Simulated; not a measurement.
# C (Fd-3m): Bi_C, q = 0, part 2 of 2

Wanted: the geometry of Bi_C at charge 0 in C (Fd-3m), and the states that it brings. We take a cell of 128 host atoms with 1 C taken out and 1 Bi put in.

Plane-wave PAW DFT, PBEsol; relaxation and single points of a defect supercell.

So far: Starting point; Relaxation, PBEsol.

## Step 3: Levels and charges at this geometry

Level of this step: plane-wave PAW DFT, PBEsol; single point of a neutral defect supercell on the structure relaxed with PBEsol; PAW set soft_1.

Defect states can disperse in a cell of this size, so the energy is taken again at a 2×2×2 shifted mesh, on the relaxed structure. This run also reports how far each state near the gap is spread, and the spin density at the nuclei.

The sampling is now a 2×2×2 shifted mesh.

q0_M1.point/input.yaml reads:

```yaml
crystal:
  checkpoint: "../q0_M1.relax.run"
  host: checkpoint
basis:
  ecutwfc: 420
  xc_grid: 2
hamiltonian:
  xc: pbesol
  pseudopotentials: { kind: paw, paw: { folder: soft_1 }, xc_functional: pbe }
kpoints:
  mp_grid: { grid: [2, 2, 2], shift: [0.5, 0.5, 0.5] }
magnetization:
  spin_polarized: true
  initial_magnetization: 1
  spin_locking: { lock_magnetization: hard }
scf:
  occupations: { method: fermi_dirac, width: 0.01 }
  max_iter: 100
output:
  forces: true
  eigenvalues: true
  charged_corrections:
    epsilon: 5.87
    static_epsilon: 5.87
    defect_position: [0.5, 0.5, 0.5]
  eigenstates: { localisation: true }
  populations: true
  efg: {}
checkpoint:
  read: "../q0_M1.relax.run"
  write: "../q0_M1.point.run"
  compress: false
  write_wavefunctions: false
  write_every: 100000
```

On the command line:

```
$ dft run input.yaml --threads 4 --pin off --max-ram 7536MiB --backend cpu --events-out ev --progress --plain --runs-dir out
```

Numbers of over 12 decimals in the logs are rounded to 6 here.

Log:

```text
[...]
crystal.checkpoint: the structure is that of <dir>, a `relax` run, at its step 7: its result, under pbesol at a charge of 0 e; 128 atoms read, 0 with a starting moment; crystal.structure_sha256 for this input is
Bi: output.efg is read without spin–orbit coupling, which moves field gradients at and beside such atoms by some per cent and up to a factor of two; PAW files take it under magnetization.noncollinear and magnetization.spin_orbit
[...]
Crystal: 128 atoms, lattice volume = 718.100 Å³
Basis set: ecut = 420 eV, 14163 PW (Γ), exchange–correlation on 144×144×144 points (8 copies of the dense FFT grid, shifted against one another)
Bands: 390, of which v1, the nominal top of the filled ones, is band 262 counted from 1 (261 counted from 0)
Symmetry: 1 space group operations
[...]
k-points: 4 of 8 (time reversal used)
[...]
Stability of the state it starts from, as read at its close in the collinear treatment: not read negative (Ritz values of 1 − χ₀K, real part plus size of imaginary part, from 0.97 to 1.3, by its mixing steps under no symmetry); [...]
Starting moments: Σ|m| = 1 μB on 128 of 128 sites; this step starts from the density that it was given
[...]
iter 1 solved again at ethr=7.55e-6 eV; its pass at ethr=3.10e-3 eV (dr2=3.95e-2 eV) is discarded
[...]
SCF iter   7: F=-43551.034767 eV  HF=-43551.034767 eV  |F-HF|=1.94e-9  |Δ(HF+E_count)|=   5.79e-9  Δρ=5.09e-7 (↑4.83e-7 ↓5.09e-7)  dr2=5.82e-9  dr2_m=1.81e-10  M=1.000 μB ∫|m|=1.034 μB  ethr=1.91e-11  ⟨swp⟩=6.8  Hψ=11356  notcnv=0
SCF 1 converged in 7 iterations: F = -43551.034767 eV  dr2 = 5.82e-9
[...]
SCF converged after 7 iterations
[...]
Magnetization: 1.0000 μB (262.0000 up, 261.0000 down)
Absolute magnetization: 1.0332 μB (∫|ρ↑−ρ↓|, with the PAW one-centre terms)
[...]
Per-site moments (μB) at R_I (Å): [(0.000293132, 0.634172), (0.00029158, 0.633789), (0.000541909, 0.633270), [... 125 left out ...]
Free energy (F): -43551.034767 eV
[...]
Internal energy: -43551.034756 eV  (E = F + TS)
E sigma→0 (E₀):  -43551.034762 eV
Entropy (-TS):   -0.000010 eV (-0.000 meV/atom)
Fermi energy:    17.976415 (↑ 18.128385, ↓ 16.054916) eV
[...]
--- Forces (eV/Å), atoms counted from 1 ---
  atom   1  C      0.03405806     0.03342418     0.03551308
  atom   2  C     -0.03805932    -0.03772550    -0.03867147
  [... 50 atoms left out ...]
  atom  53  C      0.08693876    -0.02089115    -0.02017309
  atom  54  C      0.00268041     0.00688143     0.00997879
  [... 23 atoms left out ...]
  atom  78  C      0.00232285     0.00340661     0.00796331
  [... 4 atoms left out ...]
  atom  83  C     -0.02149426    -0.02010659     0.08641884
  atom  84  C      0.01077765     0.00616208    -0.00253082
  atom  85  Bi     0.05018332     0.05331776     0.06281943
  atom  86  C     -0.07884147    -0.07895083    -0.07807801
  atom  87  C      0.03954008     0.03916022    -0.04642021
  [... 5 atoms left out ...]
  atom  93  C      0.04397396    -0.04764766     0.04313407
  [... 23 atoms left out ...]
  atom 117  C     -0.04530209     0.04286060     0.04414068
  [... 11 atoms left out ...]
  max |Σ_I F_I| component: 3.18e-5 eV/Å
--- PAW observables at the nuclei: V_zz in 10²¹ V/m², potentials from the cell's mean, atoms counted from 1 ---
  [... 104 lines on atoms farther from the defect left out ...]
  atom  53  C  V_zz =    -0.973467   η = 0.0803   by run symmetry: allowed
            electrostatic potential = -419.842895 V   contact ρ = 860.105873 e/Å³   contact ρ_s (e/Å³): all electrons +0.218979, valence +0.213551
  atom  54  C  V_zz =    -2.424081   η = 0.0250   by run symmetry: allowed
[...]
atom  78  C  V_zz =    -2.421640   η = 0.0252   by run symmetry: allowed
[...]
atom  83  C  V_zz =    -0.972308   η = 0.0807   by run symmetry: allowed
[...]
atom  84  C  V_zz =    -2.422680   η = 0.0255   by run symmetry: allowed
[...]
atom  85  Bi V_zz =    +4.266340   η = 0.0167   by run symmetry: allowed
[...]
atom  86  C  V_zz =    -2.227090   η = 0.0002   by run symmetry: allowed
[...]
atom  87  C  V_zz =    -0.923762   η = 0.0309   by run symmetry: allowed
[...]
atom  93  C  V_zz =    -0.923108   η = 0.0302   by run symmetry: allowed
[...]
atom 117  C  V_zz =    -0.922943   η = 0.0307   by run symmetry: allowed
[...]
--- Band table (eV; the first three rows and the last of 8) ---
[...]
[... further k-points left out ...]
--- Löwdin populations: 128 sites ---
  site symbol       q [e]    m [muB]
     0      C      3.9874     0.0008
     1      C      3.9880     0.0008
  [... 50 atoms left out ...]
    52      C      3.9990     0.0082
    53      C      4.2375     0.0968
  [... 23 atoms left out ...]
    77      C      4.2375     0.0963
  [... 4 atoms left out ...]
    82      C      3.9990     0.0082
    83      C      4.2374     0.0968
    84     Bi     13.4498     0.1370
    85      C      4.2355     0.0632
    86      C      3.9955     0.0023
  [... 5 atoms left out ...]
    92      C      3.9955     0.0023
  [... 23 atoms left out ...]
   116      C      3.9955     0.0022
  [... 11 atoms left out ...]
  spilling = 0.003560 (of n_electrons = 523.000000)
```

Run time: 4.5 min. Hardware: 4 threads of Arm Neoverse V1, shared host; peak memory 5.6 GiB.

Reading the cycles: dr2 is the Hartree energy of the density residual (eV), the measure of convergence; HF is the Harris–Foulkes estimate of the energy, which meets the free energy F at convergence.

Under PBEsol at a 2×2×2 shifted mesh the largest force component on this structure is 0.13 eV/Å, so it isn't at rest in these settings.

States next to the filling edge at the first k-point, on the run's own zero (eigenstates.tsv). The participation number counts the atoms that a state is spread over, of 128; bands count from 0.

```csv
spin,band,energy (eV),occupation,participation,largest share on,share
down,255,12.998,1.00,82.9,C86,0.06
down,256,13.369,1.00,68.0,C78,0.08
down,257,13.369,1.00,68.1,C84,0.06
down,258,13.742,1.00,22.1,C86,0.16
down,259,14.182,1.00,29.4,C78,0.12
down,260,14.182,1.00,29.4,C84,0.12
down,261,17.921,0.00,26.6,Bi85,0.11
down,262,18.394,0.00,106.9,C46,0.02
down,263,18.394,0.00,106.9,C83,0.02
down,264,18.503,0.00,122.8,Bi85,0.02
down,265,18.525,0.00,116.5,C94,0.01
up,256,13.326,1.00,61.4,C78,0.08
up,257,13.326,1.00,61.4,C84,0.07
up,258,13.678,1.00,25.5,C86,0.15
up,259,14.115,1.00,35.3,C78,0.10
up,260,14.116,1.00,35.2,C84,0.11
up,261,17.743,1.00,21.6,Bi85,0.13
up,262,18.379,0.00,106.1,C53,0.02
up,263,18.379,0.00,106.1,C83,0.02
up,264,18.480,0.00,120.8,Bi85,0.02
up,265,18.511,0.00,116.6,C87,0.01
up,266,18.512,0.00,116.7,C88,0.01
```

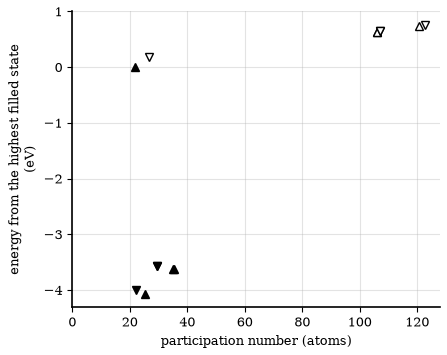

States next to the filling edge at the first k-point: energy against spread. Filled marks are occupied, open marks empty; triangles up and down are the spins.

Löwdin populations of the atoms near the centre, and their excess over far atoms of the same element, which can also hold differences between inequivalent host sites (the log counts sites from 0):

```
atom  distance from the centre (Å)  electrons  excess
Bi85                          0.02     13.450       -
 C86                          1.93      4.235   0.247
 C84                          1.96      4.237   0.249
 C54                          1.96      4.237   0.249
 C78                          1.96      4.238   0.249
 C93                          2.59      3.995   0.007
C117                          2.59      3.995   0.007
 C87                          2.59      3.995   0.007
```

The largest moments in the atoms' spheres: C54 0.06, C84 0.06, C78 0.05, Bi85 0.04, C86 0.04, C127 0.01 μB.

Contact couplings A = (2/3) μ0 ge μB gN μN ρs / (2S h), for each element's most abundant magnetic isotope:

| atom | isotope | distance from the centre (Å) | contact spin density (e/Å³) | A (MHz) |
| --- | --- | --- | --- | --- |
| Bi85 | 209Bi | 0.02 | 102 | 11083.3 |
| C54 | 13C | 1.96 | 0.261 | 43.6 |
| C84 | 13C | 1.96 | 0.261 | 43.5 |
| C78 | 13C | 1.96 | 0.261 | 43.4 |
| C127 | 13C | 6.15 | 0.238 | 39.6 |
| C83 | 13C | 2.60 | 0.219 | 36.5 |
| C53 | 13C | 2.60 | 0.219 | 36.5 |
| C77 | 13C | 2.60 | 0.218 | 36.3 |
| C61 | 13C | 2.60 | 0.154 | 25.6 |
| C91 | 13C | 2.60 | 0.153 | 25.6 |

From the caveats of place-levels on the PBEsol run of this state at a 2×2×2 shifted mesh, each cut to its opening words:

- charge 0 (1 μB): its moments are held at its close (magnetization.spin_locking), by a field of 0.056 eV a Bohr magneton, and its energy and levels are of the state that this [...]

## Step 4: What came out

```json
{"charge": "0", "total moment": "1.00 μB, locked in the input", "energy gained in the first finished relaxation of this state as set up": "29.39 eV, from the randomly displaced start", "largest displacement from the ideal sites": "0.42 Å", "neighbours of Bi85": "C 1.95, C 1.95, C 1.95, C 1.95, C 2.58, C 2.58, C 2.58, C 2.60, C 2.60, C 2.60, C 2.60, C 2.61, C 2.61, C 2.61 Å", "move of Bi85 off its site": "0.02 Å", "states at the filling edge": "highest filled above lowest empty"}
```

At charge 0 the cell relaxes by 29.39 eV from its start (a figure that depends in part on that start) in its first finished relaxation; after the last one (PBEsol) atoms stand up to 0.42 Å from the ideal sites. place-levels (PBEsol) holds charge 0 at 1 μB, and puts (+1/0) at 3.62 eV and (0/−1) at 4.14 eV (with band filling) above the valence top, with a gap of 4.02 eV. The energy fell by 29.389 eV from the randomly displaced start; against the sites as typed, C54 ends farthest off, by 0.42 Å, once the mean shift is taken out. Under PBEsol at a 2×2×2 shifted mesh, the highest filled level lies above the lowest empty one, over k-points or spin channels, under a smearing of 0.01 eV. What this leaves open: PBEsol makes the gap too small and tends to spread out bound carriers; spin–orbit coupling, which can matter with heavy atoms, is left out; force components of up to 0.13 eV/Å remain in a run at the final settings.

[Logs are printed without paths, hosts, clocks, repeated set-up lines and the standing remarks that a program may print on its own settings, such as how far it seeks lower states.]

[Hosts, paths, dates, database ids (printed as entryN), source tags and the programs' standing remarks are cut or masked in the printed files.]

[A defect's name tells the site on which it was built; relaxed atoms can leave that site.]

[For some hosts the program warned that the k-mesh of the response run may be too coarse for force constants and the static dielectric constant; such warnings are not shown here.]
